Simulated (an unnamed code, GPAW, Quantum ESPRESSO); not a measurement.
# Simulated XPS, UPS and emission spectra of Li2O, part 8 of 9

Wanted: projected DOS of Li2O, weighted into photoemission and X-ray emission spectra, at several levels of theory.

unnamed code, Quantum ESPRESSO 7.5 and GPAW 26.7.0; DFT, PBE, plane-wave PAW, default files, scalar-relativistic (the session's first sound run).

So far. Step 6 (Quantum ESPRESSO: self-consistent run): At this level the gap is 5.01 eV on the k-mesh of the self-consistent run, which can miss the band edges. Step 9 (Quantum ESPRESSO: bands): The path shows an indirect gap of 5.01 eV (valence top at Γ, conduction bottom at X). The least direct gap is 5.33 eV.

## 11. GPAW with atomic orbitals

This step: DFT, PBE, PAW datasets of GPAW, numerical atomic orbitals (LCAO), scalar-relativistic (GPAW 26.7.0).

An atomic-orbital basis pays off in large cells; this run shows what it costs in accuracy.

The input, run.py:

```python
import json
import numpy as np
from ase import Atoms
from ase.parallel import paropen
from gpaw import GPAW, PW, FermiDirac, Mixer, MixerDif, setup_paths

atoms = Atoms(['O', 'Li', 'Li'],
              cell=[[0.0, 2.305, 2.305], [2.305, 0.0, 2.305], [2.305, 2.305, 0.0]],
              scaled_positions=[[0.0, 0.0, 0.0], [0.75, 0.75, 0.75], [0.25, 0.25, 0.25]],
              pbc=(True, True, True))
params = dict(mode='lcao',
              xc='PBE',
              kpts={'size': (10, 10, 10), 'gamma': True},
              occupations=FermiDirac(0.02),
              nbands=-10,
              maxiter=200,
              txt='gs.txt',
              basis='dzp',
              h=0.2)
atoms.calc = calc = GPAW(**params)
atoms.get_potential_energy()
ef = calc.get_fermi_level()
nk, ns = len(calc.get_ibz_k_points()), calc.get_number_of_spins()
out = dict(free=atoms.get_potential_energy(force_consistent=True), ef=ef, nel=calc.get_number_of_electrons(), cell=atoms.cell[:], frac=atoms.get_scaled_positions(wrap=False),
           eig=[[calc.get_eigenvalues(k, s) for k in range(nk)] for s in range(ns)], forces=atoms.get_forces(apply_constraint=False))
dense = calc.fixed_density(kpts={'size': (14, 14, 14), 'gamma': True}, txt='dos.txt')
out['eig_dense'] = [[dense.get_eigenvalues(k, s) for k in range(len(dense.get_ibz_k_points()))] for s in range(ns)]
dos = dense.dos(shift_fermi_level=False)
e = ef + np.arange(-28, 12, 0.05)
out['e'], out['dos'] = e - ef, dos.raw_dos(e, width=0.1)
kpts = [[0.0, 0.0, 0.0], [0.033333, 0.0, 0.033333], [0.066667, 0.0, 0.066667], [0.1, 0.0, 0.1], ..., [0.5, 0.0, 0.5]]  # list cut here
bands = calc.fixed_density(kpts=kpts, symmetry='off', txt='bands.txt')
out['band_e'] = [[bands.get_eigenvalues(k, s) for k in range(len(kpts))] for s in range(ns)]
with paropen('out.json', 'w') as f:
    json.dump(out, f, default=lambda a: a.tolist())
```

Command:

```sh
$ OMP_NUM_THREADS=1 mpirun -n 4 gpaw python run.py > run.log
```

Log:

```text
__  _  _
 | _ |_)|_||  |
 |__||  | ||/\| - 26.7.0

units:  Angstrom and eV
cores:  4
OpenMP: True

Versions:

Paths:

Git-hashes:

OMP_NUM_THREADS: 1

Environment variables:
  GPAW_CPUPY:          False
  GPAW_DEBUG:          False
  GPAW_MPI_BACKEND:    cgpaw
  GPAW_MPI_OPTIONS:    None
  GPAW_NO_C_EXTENSION: False
  GPAW_NO_GPU_MPI:     False
  GPAW_TRACE:          False
  GPAW_USE_GPUS:       False

Input parameters:
  mode=LCAO(),
  basis={'default': 'dzp'},
  h=0.2,
  kpts=MonkhorstPack(size=(10, 10, 10), gamma=True),
  maxiter=200,
  nbands=-10,
  occupations=Occupations(name='fermi-dirac', width=0.02, fixmagmom=False),
  xc=XC(name='PBE')

                  Li

           Li

       O

Atoms  # Å, Bohr magnetons
|   | symbol |        x |        y |        z |    initial magnetic moments |
|---|--------|----------|----------|----------|-----------------------------|
| 0 |      O | 0.000000 | 0.000000 | 0.000000 | ( 0.0000,  0.0000,  0.0000) |
| 1 |     Li | 3.457500 | 3.457500 | 3.457500 | ( 0.0000,  0.0000,  0.0000) |
| 2 |     Li | 1.152500 | 1.152500 | 1.152500 | ( 0.0000,  0.0000,  0.0000) |

Unit cell  # Å
| periodic |        x |        y |        z |  lengths |    angles |
|----------|----------|----------|----------|----------|-----------|
|      yes | 0.000000 | 2.305000 | 2.305000 | 3.259762 | 60.000000 |
|      yes | 2.305000 | 0.000000 | 2.305000 | 3.259762 | 60.000000 |
|      yes | 2.305000 | 2.305000 | 0.000000 | 3.259762 | 60.000000 |

Number of symmetries: 48
Symmetry operations  # r_c * U_cc + t_c -> r_c
|    | kind |            matrix            |
|----|------|------------------------------|
|  0 |  σ   |  1, 0, 0,  1, 0,-1,  1,-1, 0 |
|  1 |  C2  |  1, 0, 0,  1,-1, 0,  1, 0,-1 |
|  2 |  E   |  1, 0, 0,  0, 1, 0,  0, 0, 1 |
|  3 |  σ   |  1, 0, 0,  0, 0, 1,  0, 1, 0 |
|  4 |  C4  |  1, 0,-1,  1, 0, 0,  1,-1, 0 |
|  5 |  S6  |  1, 0,-1,  1,-1, 0,  1, 0, 0 |
|  6 |  σ   |  1, 0,-1,  0, 1,-1,  0, 0,-1 |
|  7 |  C3  |  1, 0,-1,  0, 0,-1,  0, 1,-1 |
|  8 |  S6  |  1,-1, 0,  1, 0, 0,  1, 0,-1 |
|  9 |  C4  |  1,-1, 0,  1, 0,-1,  1, 0, 0 |
| 10 |  C3  |  1,-1, 0,  0,-1, 1,  0,-1, 0 |
| 11 |  σ   |  1,-1, 0,  0,-1, 0,  0,-1, 1 |
| 12 |  σ   |  0, 1, 0,  1, 0, 0,  0, 0, 1 |
| 13 |  C4  |  0, 1, 0,  0, 1,-1, -1, 1, 0 |
| 14 |  C3  |  0, 1, 0,  0, 0, 1,  1, 0, 0 |
| 15 |  S6  |  0, 1, 0, -1, 1, 0,  0, 1,-1 |
| 16 |  C2  |  0, 1,-1,  1, 0,-1,  0, 0,-1 |
| 17 |  σ   |  0, 1,-1,  0, 1, 0, -1, 1, 0 |
| 18 |  S4  |  0, 1,-1,  0, 0,-1,  1, 0,-1 |
| 19 |  C4  |  0, 1,-1, -1, 1, 0,  0, 1, 0 |
| 20 |  C3  |  0, 0, 1,  1, 0, 0,  0, 1, 0 |
| 21 |  σ   |  0, 0, 1,  0, 1, 0,  1, 0, 0 |
| 22 |  S6  |  0, 0, 1,  0,-1, 1, -1, 0, 1 |
| 23 |  C4  |  0, 0, 1, -1, 0, 1,  0,-1, 1 |
| 24 |  S4  |  0, 0,-1,  1, 0,-1,  0, 1,-1 |
| 25 |  C3  |  0, 0,-1,  0, 1,-1,  1, 0,-1 |
| 26 |  C2  |  0, 0,-1,  0,-1, 0, -1, 0, 0 |
| 27 |  S6  |  0, 0,-1, -1, 0, 0,  0,-1, 0 |
| 28 |  S4  |  0,-1, 1,  1,-1, 0,  0,-1, 0 |
| 29 |  C4  |  0,-1, 1,  0, 0, 1, -1, 0, 1 |
| 30 |  C2  |  0,-1, 1,  0,-1, 0,  1,-1, 0 |
| 31 |  σ   |  0,-1, 1, -1, 0, 1,  0, 0, 1 |
| 32 |  C3  |  0,-1, 0,  1,-1, 0,  0,-1, 1 |
| 33 |  S6  |  0,-1, 0,  0, 0,-1, -1, 0, 0 |
| 34 |  S4  |  0,-1, 0,  0,-1, 1,  1,-1, 0 |
| 35 |  C2  |  0,-1, 0, -1, 0, 0,  0, 0,-1 |
| 36 |  C2  | -1, 1, 0,  0, 1, 0,  0, 1,-1 |
| 37 |  S6  | -1, 1, 0,  0, 1,-1,  0, 1, 0 |
| 38 |  S4  | -1, 1, 0, -1, 0, 1, -1, 0, 0 |
| 39 |  C3  | -1, 1, 0, -1, 0, 0, -1, 0, 1 |
| 40 |  S6  | -1, 0, 1,  0, 0, 1,  0,-1, 1 |
| 41 |  C2  | -1, 0, 1,  0,-1, 1,  0, 0, 1 |
| 42 |  C3  | -1, 0, 1, -1, 1, 0, -1, 0, 0 |
| 43 |  S4  | -1, 0, 1, -1, 0, 0, -1, 1, 0 |
| 44 |  C2  | -1, 0, 0,  0, 0,-1,  0,-1, 0 |
| 45 |  i   | -1, 0, 0,  0,-1, 0,  0, 0,-1 |
| 46 |  σ   | -1, 0, 0, -1, 1, 0, -1, 0, 1 |
| 47 |  C2  | -1, 0, 0, -1, 0, 1, -1, 1, 0 |

BZ-sampling:
  Number of BZ points: 1000
  Number of IBZ points: 47

  Monkhorst-Pack size: [10, 10, 10]
  Monkhorst-Pack shift: [0.05, 0.05, 0.05]

K-points  # in reciprocal-cell coordinates
|     |                                coordinates |     weight |
|-----|--------------------------------------------|------------|
|   0 | (  0.00000000,   0.00000000,   0.00000000) | 0.00100000 |
|   1 | (  0.10000000,   0.10000000,   0.00000000) | 0.00600000 |
|   2 | (  0.10000000,   0.10000000,   0.10000000) | 0.00800000 |
|   3 | (  0.20000000,   0.10000000,   0.10000000) | 0.01200000 |
|   4 | (  0.20000000,   0.20000000,   0.00000000) | 0.00600000 |
|   5 | (  0.20000000,   0.20000000,   0.10000000) | 0.02400000 |
|   6 | (  0.20000000,   0.20000000,   0.20000000) | 0.00800000 |
|   7 | (  0.30000000,   0.20000000,   0.10000000) | 0.02400000 |
|   8 | (  0.30000000,   0.20000000,   0.20000000) | 0.02400000 |
|   9 | (  0.30000000,   0.30000000,   0.00000000) | 0.00600000 |
| ... |                                            |            |
|  46 | (  0.50000000,   0.50000000,   0.50000000) | 0.00400000 |

basis functions: 23
Spin-components: 1 (collinear spins)
Bands:           14
Projectors:      11
Spin-degeneracy: 2
Datatype:        <class 'complex'>

  Storage: CPU
  Wave functions: 242_144 bytes (60_536 per core)

Parallelization:
  kpt:    4
  domain: 1
  band:   1

Density:
  Valence electrons: 8.0
  Components: 1
  Grid points: [12 12 12]
  Charge: 0.0  # |e|

Potential:
  Grid points: [12 12 12]

species:
  O:
    name:    Oxygen
    Z:       8.0
    valence: 6
    core:    2
    charge:  0.0  # [|e|]
    file:    O.PBE.gz
    compensation charges:
      type: gauss
      rc: 0.21  # [Å]
      lmax: 2
    cutoffs:
      filter: 1.17  # [Å]
      core: 0.83  # [Å]
    projectors
    | kind |    occ | energy [eV] | rcut [Å] |
    |------|--------|-------------|----------|
    |   2s |  2.000 |     -23.961 |    0.688 |
    |   2p |  4.000 |      -9.029 |    0.598 |
    |    s |        |       3.251 |    0.688 |
    |    p |        |      18.182 |    0.598 |
    |    d |        |       0.000 |    0.619 |

    LCAO basis set for O:
      Name: dzp
      File: O.dzp.basis.gz
      Number of radial functions: 5
      Number of spherical harmonics: 13
        l=0, rc=4.3438 Bohr: 2s-sz confined orbital
        l=1, rc=5.3906 Bohr: 2p-sz confined orbital
        l=0, rc=2.2969 Bohr: 2s-dz split-valence wave
        l=1, rc=2.8906 Bohr: 2p-dz split-valence wave
        l=2, rc=5.3906 Bohr: d-type Gaussian polarization
      Number of RI-basis functions 0

  Li:
    name:    Lithium
    Z:       3.0
    valence: 1
    core:    2
    charge:  0.0  # [|e|]
    file:    Li.PBE.gz
    compensation charges:
      type: gauss
      rc: 0.33  # [Å]
[...]
| 26 |  C2  |  0, 0,-1,  0,-1, 0, -1, 0, 0 |
| 27 |  S6  |  0, 0,-1, -1, 0, 0,  0,-1, 0 |
| 28 |  S4  |  0,-1, 1,  1,-1, 0,  0,-1, 0 |
| 29 |  C4  |  0,-1, 1,  0, 0, 1, -1, 0, 1 |
| 30 |  C2  |  0,-1, 1,  0,-1, 0,  1,-1, 0 |
| 31 |  σ   |  0,-1, 1, -1, 0, 1,  0, 0, 1 |
| 32 |  C3  |  0,-1, 0,  1,-1, 0,  0,-1, 1 |
| 33 |  S6  |  0,-1, 0,  0, 0,-1, -1, 0, 0 |
| 34 |  S4  |  0,-1, 0,  0,-1, 1,  1,-1, 0 |
| 35 |  C2  |  0,-1, 0, -1, 0, 0,  0, 0,-1 |
| 36 |  C2  | -1, 1, 0,  0, 1, 0,  0, 1,-1 |
| 37 |  S6  | -1, 1, 0,  0, 1,-1,  0, 1, 0 |
| 38 |  S4  | -1, 1, 0, -1, 0, 1, -1, 0, 0 |
| 39 |  C3  | -1, 1, 0, -1, 0, 0, -1, 0, 1 |
| 40 |  S6  | -1, 0, 1,  0, 0, 1,  0,-1, 1 |
| 41 |  C2  | -1, 0, 1,  0,-1, 1,  0, 0, 1 |
| 42 |  C3  | -1, 0, 1, -1, 1, 0, -1, 0, 0 |
| 43 |  S4  | -1, 0, 1, -1, 0, 0, -1, 1, 0 |
| 44 |  C2  | -1, 0, 0,  0, 0,-1,  0,-1, 0 |
| 45 |  i   | -1, 0, 0,  0,-1, 0,  0, 0,-1 |
| 46 |  σ   | -1, 0, 0, -1, 1, 0, -1, 0, 1 |
| 47 |  C2  | -1, 0, 0, -1, 0, 1, -1, 1, 0 |

BZ-sampling:
  Number of BZ points: 1000
  Number of IBZ points: 47

  Monkhorst-Pack size: [10, 10, 10]
  Monkhorst-Pack shift: [0.05, 0.05, 0.05]

K-points  # in reciprocal-cell coordinates
|     |                                coordinates |     weight |
|-----|--------------------------------------------|------------|
|   0 | (  0.00000000,   0.00000000,   0.00000000) | 0.00100000 |
|   1 | (  0.10000000,   0.10000000,   0.00000000) | 0.00600000 |
|   2 | (  0.10000000,   0.10000000,   0.10000000) | 0.00800000 |
|   3 | (  0.20000000,   0.10000000,   0.10000000) | 0.01200000 |
|   4 | (  0.20000000,   0.20000000,   0.00000000) | 0.00600000 |
|   5 | (  0.20000000,   0.20000000,   0.10000000) | 0.02400000 |
|   6 | (  0.20000000,   0.20000000,   0.20000000) | 0.00800000 |
|   7 | (  0.30000000,   0.20000000,   0.10000000) | 0.02400000 |
|   8 | (  0.30000000,   0.20000000,   0.20000000) | 0.02400000 |
|   9 | (  0.30000000,   0.30000000,   0.00000000) | 0.00600000 |
| ... |                                            |            |
|  46 | (  0.50000000,   0.50000000,   0.50000000) | 0.00400000 |

basis functions: 23
Spin-components: 1 (collinear spins)
Bands:           14
Projectors:      11
Spin-degeneracy: 2
Datatype:        <class 'complex'>

  Storage: CPU
  Wave functions: 242_144 bytes (60_536 per core)

Parallelization:
  kpt:    4
  domain: 1
  band:   1

Density:
  Valence electrons: 8.0
  Components: 1
  Grid points: [12 12 12]
  Charge: 0.0  # |e|

Potential:
  Grid points: [12 12 12]

species:
  O:
    name:    Oxygen
    Z:       8.0
    valence: 6
    core:    2
    charge:  0.0  # [|e|]
    file:    O.PBE.gz
    compensation charges:
      type: gauss
      rc: 0.21  # [Å]
      lmax: 2
    cutoffs:
      filter: 1.17  # [Å]
      core: 0.83  # [Å]
    projectors
    | kind |    occ | energy [eV] | rcut [Å] |
    |------|--------|-------------|----------|
    |   2s |  2.000 |     -23.961 |    0.688 |
    |   2p |  4.000 |      -9.029 |    0.598 |
    |    s |        |       3.251 |    0.688 |
    |    p |        |      18.182 |    0.598 |
    |    d |        |       0.000 |    0.619 |

    LCAO basis set for O:
      Name: dzp
      File: O.dzp.basis.gz
      Number of radial functions: 5
      Number of spherical harmonics: 13
        l=0, rc=4.3438 Bohr: 2s-sz confined orbital
        l=1, rc=5.3906 Bohr: 2p-sz confined orbital
        l=0, rc=2.2969 Bohr: 2s-dz split-valence wave
        l=1, rc=2.8906 Bohr: 2p-dz split-valence wave
        l=2, rc=5.3906 Bohr: d-type Gaussian polarization
      Number of RI-basis functions 0

  Li:
    name:    Lithium
    Z:       3.0
    valence: 1
    core:    2
    charge:  0.0  # [|e|]
    file:    Li.PBE.gz
    compensation charges:
      type: gauss
      rc: 0.33  # [Å]
      lmax: 2
    cutoffs:
      filter: 1.91  # [Å]
      core: 2.55  # [Å]
    projectors
    | kind |    occ | energy [eV] | rcut [Å] |
    |------|--------|-------------|----------|
    |   2s |  1.000 |      -2.874 |    1.058 |
    |   2p |  0.000 |      -1.090 |    1.058 |
    |    s |        |      24.337 |    1.058 |

    LCAO basis set for Li:
      Name: dzp
      File: Li.dzp.basis.gz
      Number of radial functions: 3
      Number of spherical harmonics: 5
        l=0, rc=10.8906 Bohr: 2s-sz confined orbital
        l=0, rc=6.6719 Bohr: 2s-dz split-valence wave
        l=1, rc=10.8906 Bohr: p-type Gaussian polarization
      Number of RI-basis functions 0

Reference energy: -2446.427942  # eV

eigensolver:
  <gpaw.new.lcao.eigensolver.LCAOEigensolver object at 0x427ca5ee15b0>
density mixing:
  MSR1-Mixer
  Pratt-step length: 0.05
  Maximum mixing coefficient: 0.75
  Old densities: 10
  SVD Regularization: 0.005
  Good broyden scale: 1.0
  Trust region scale: 1.0
  Backstep threshold: 4.0
  History deletion threshold: 6.0
  Fourier metric: weight=20.0, sigma=0.015

occupation numbers:
  Fermi-Dirac:
    width: 0.0200  # eV

FastPoissonSolver using
    Stencil: 12*3+1=37 point O(h^6) finite-difference Laplacian
    FFT axes: [np.int64(0), np.int64(1), np.int64(2)]
    FST axes: []

xc functional:
  name: PBE with 2 nearest neighbor stencil
interpolation: tri-quintic # 5. degree polynomial

convergence criteria:
- Maximum [total energy] change in last 3 cyles: 0.0005 eV / valence electron
- Maximum integral of absolute [dens]ity change: 0.0001 electrons / valence electron
- Maximum integral of absolute [eigenst]ate change: 4e-08 eV^2 / valence electron
maximum number of iterations: 200

SCF iterations
|iter     |      energy | eigst |  dens |
|---------|-------------|-------|-------|
|iter:   1|  -13.903901 |      c|       |
|iter:   2|  -13.661467 |      c| -0.75 |
|iter:   3|  -12.995985 |      c| -0.80 |
|iter:   4|  -12.992235 |      c| -1.28 |
|iter:   5|  -12.997343 |      c| -1.54 |
|iter:   6|  -12.997334 |      c| -3.23 |
|iter:   7|  -12.997335c|      c| -3.98 |
|iter:   8|  -12.997335c|      c| -4.74c|

Converged in 8 steps
Energy contributions relative to reference atoms: (reference = -2446.427942)

Energy contributions:
  Kinetic:          16.392772
  Coulomb:         -14.454962
  Zero:              1.184200
  External:          0.000000
  Xc:              -16.119345
  Entropy:          -0.000000
  Spinorbit:         0.000000
  ----------------------------
  Free energy:     -12.997335
  Extrapolated:    -12.997335

dipole moment: (-12.955148, -12.955148, -12.955148)  # |e|*Ang

Fermi level: 2.597
Eigenvalues  # (at kpt = [0.000, 0.000, 0.000])
| band index |      eig [eV] | occ [0-2] |
|------------|---------------|-----------|
|          0 |       -14.134 |     2.000 |
|          1 |         1.441 |     2.000 |
|          2 |         1.441 |     2.000 |
|          3 |         1.481 |     2.000 |
|          4 |         6.696 |     0.000 |
|          5 |        13.600 |     0.000 |
|          6 |        13.602 |     0.000 |
|          7 |        13.602 |     0.000 |
|          8 |        20.825 |     0.000 |
|          9 |        20.827 |     0.000 |
|         10 |        20.827 |     0.000 |
|         11 |        31.666 |     0.000 |
|        ... |               |           |
|         13 |        31.749 |     0.000 |

Gap: 5.215 eV
Transition (v -> c):
  (s=0, k=0, n=3, [0.00, 0.00, 0.00]) -> (s=0, k=0, n=4, [0.00, 0.00, 0.00])
No difference between direct/indirect transitions

Forces  # eV/Ang
|        x |        y |        z |
|----------|----------|----------|
| -0.00000 |  0.00000 |  0.00000 |  # O    0
|  0.00000 | -0.00000 | -0.00000 |  # Li   1
|  0.00000 |  0.00000 |  0.00000 |  # Li   2


Max RSS: 187.848  # MiB
```

This step gave:

```yaml
free_energy: -13.00 eV
fermi_energy: 2.597 eV
gap_on_the_path: 5.215 eV
least_direct_gap_on_the_path: 5.215 eV
gap_from_the_dos_mesh: 5.215 eV
```

Electronic bands along the path, in eV, zero at the valence-band maximum; v1 is the highest filled band, c1 the lowest empty one:

```tsv
point	v3	v2	v1	c1
Γ	-0.04	-0.04	0.00	5.21
X	-1.65	-1.45	-1.43	5.56
U	-2.08	-1.58	-1.14	6.89
jump to K	-2.08	-1.58	-1.14	6.89
Γ	-0.04	-0.04	0.00	5.21
L	-2.85	-0.49	-0.49	9.43
W	-1.88	-1.56	-1.54	7.55
X	-1.65	-1.45	-1.43	5.56
```

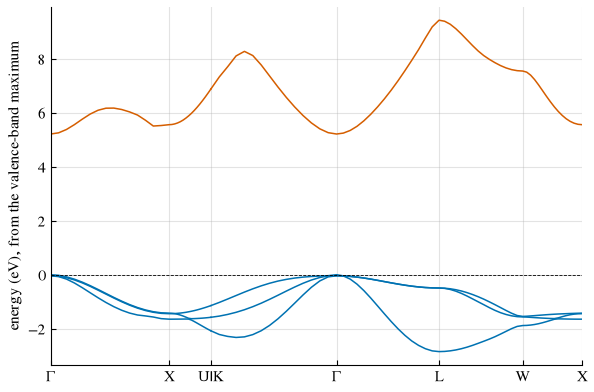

Electronic bands along the path; lines of filled and empty bands in two colours.

The DOS has structure finer than the step of the table below, so its rows give means over 1 eV, whole bins alone (the curve runs from -16.8 to 7.92 eV). Peaks (eV: height): -15.4: 7.51, -1.3: 3.53, 7.8: 1.17.

The DOS by E, zero at the valence-band maximum; means over each step:

```tsv
E (eV)	DOS (states/eV/cell)
-16	0.232
-15	1.77
-14	0
-13	0
-12	0
-11	0
-10	0
-9	0
-8	0
-7	0
-6	0
-5	0
-4	0
-3	0.254
-2	1.70
-1	3.27
0	0.768
1	0
2	0
3	0
4	0
5	0.0138
6	0.418
7	0.718
```

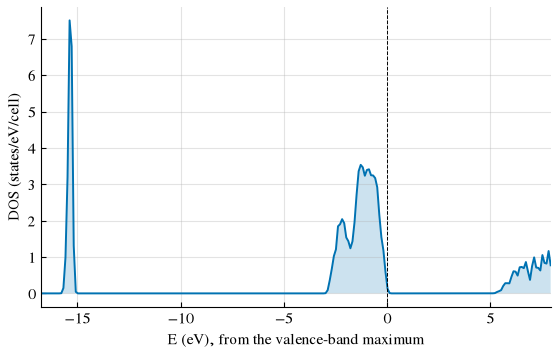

DOS against E.

(Continued in part 9 of 9.)

[Logs are printed without paths, hosts, clocks, repeated set-up lines and the standing remarks that a program may print on its own settings, such as how far it seeks lower states.]

[Hosts, paths, dates, database ids (printed as entryN), source tags and the programs' standing remarks are cut or masked in the printed files.]

[Maps of the electrostatic potential energy from the unnamed code leave out the sawtooth potential of an applied field or a dipole correction, so their vacuum need not be flat; work functions include it.]

[Peak lists hold at most the 14 tallest peaks of each spectrum; further lines can be left out.]
